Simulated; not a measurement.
# AlHO+ (doublet): trial inputs and their diagnosis

3 inputs are run for AlHO+ (doublet) as typed; the log has to tell whether the result can be used and what must change.

Method: the settings change from run to run; program: unnamed code, Gaussian basis.

14 further runs of the same task are left out: 6 for a known fault of the program, 2 that didn't finish, 6 set aside as unsound or not needed.

## (1) The system

The geometry is a PBE0/def2-TZVP stationary point (not a proven minimum) of the parent state, kept for this charge and spin.

3 atoms, charge 1, spin multiplicity 2.

Atoms are counted from 1 here; the program's logs count them from 0.

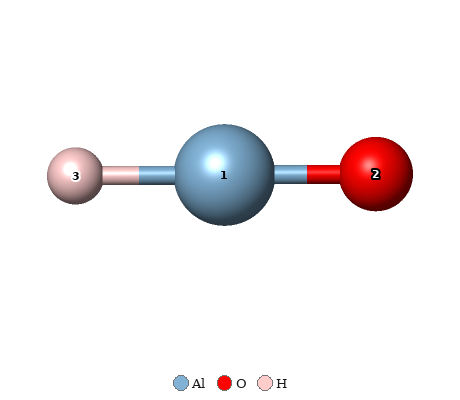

The structure; aluminium light blue, oxygen red, hydrogen pink; atoms are numbered from 1 in the order of the file.

## (2) Input 1

in.yaml reads:

```yaml
crystal:
  periodic: [false, false, false]
  atoms:
    - {symbol: Al, position_ang: [0.000000, 0.000000, 0.008471]}
    - {symbol: O, position_ang: [0.000000, 0.000000, -1.585277]}
    - {symbol: H, position_ang: [0.000000, 0.000000, 1.576806]}
basis:
  gaussian: {orbitals: cc-pVDZ}
total_charge: 1
magnetization: {spin_polarized: false, initial_magnetization: 1}
correlation: {method: mp2, frozen_orbitals: {Al: 0}}
scf: {lower_state_search: off}
```

Started as:

```bash
$ dft run in.yaml --threads 1 --pin off --events-out ev --progress --plain --max-ram 2393MiB
```

Log:

```text
Functional definition: HF
  name "HF"
  cite "Fock, Z. Phys. 61, 126 (1930) doi:10.1007/BF01340294"
  parent pbe
  exchange = exact_x
  correlation = 0
these checks for a lower state are left out or cut short: stability, starts, cluster_reference, orbital_swaps, neighbouring_geometries, increment
Error: "frozen_orbitals" has no count for O
```

Wall time 0.06 s (1 thread of AMD EPYC 7R43, shared host).

**Diagnosis.** The run was refused. The frozen-orbital counts are incomplete or too large. Fix: leave frozen_orbitals out, or give each element a count that its core has.

## (3) Input 2

in.yaml reads:

```yaml
crystal:
  periodic: [false, false, false]
  atoms:
    - {symbol: Al, position_ang: [0.000000, 0.000000, 0.008471]}
    - {symbol: O, position_ang: [0.000000, 0.000000, -1.585277]}
    - {symbol: H, position_ang: [0.000000, 0.000000, 1.576806]}
basis:
  gaussian: {orbitals: 6-31G}
total_charge: 1
magnetization: {spin_polarized: false, initial_magnetization: 1}
correlation: {method: sc_nevpt2, electrons: valence, active_space: {window: {electrons: 3, orbitals: 3}, states: [{multiplicity: 2, weights: [1, 1]}], root: 5}}
accuracy: high
```

Same command.

Log:

```text
Error: the active space averages no state 5, counted from zero
```

It took 0.03 s on 1 thread of AMD EPYC 7R43, shared host.

Diagnosis: The run was refused. The root asked for lies beyond the states averaged. To mend it, average more states or name a lower root.

## (4) Input 3

in.yaml reads:

```yaml
crystal:
  periodic: [false, false, false]
  atoms:
    - {symbol: Al, position_ang: [0.000000, 0.000000, 0.008471]}
    - {symbol: O, position_ang: [0.000000, 0.000000, -1.585277]}
    - {symbol: H, position_ang: [0.000000, 0.000000, 1.576806]}
basis:
  gaussian: {orbitals: 6-31G}
total_charge: 1
magnetization: {spin_polarized: false, initial_magnetization: 1}
correlation: {method: sc_nevpt2, electrons: outside_noble_gas, active_space: {window: {electrons: 3, orbitals: 3}, places: [1, 2]}}
scf: {lower_state_search: off}
```

The command is unchanged.

Log:

```text
Error: invalid value for `correlation.active_space`: name one of window, places and ras
```

Wall time 0.03 s (1 thread of AMD EPYC 7R43, shared host).

Diagnosis: The run was refused. The active space is defined twice. Cure: keep one definition.

## (5) Summary

```csv
input,level,ended,cause,time
1,MP2 on ROHF/cc-pVDZ,refused,the frozen-orbital counts are incomplete or too large,0.06 s
2,"NEVPT2(3,3)/6-31G",refused,the root asked for lies beyond the states averaged,0.03 s
3,"NEVPT2(3,3)/6-31G",refused,the active space is defined twice,0.03 s
```

3 refused.
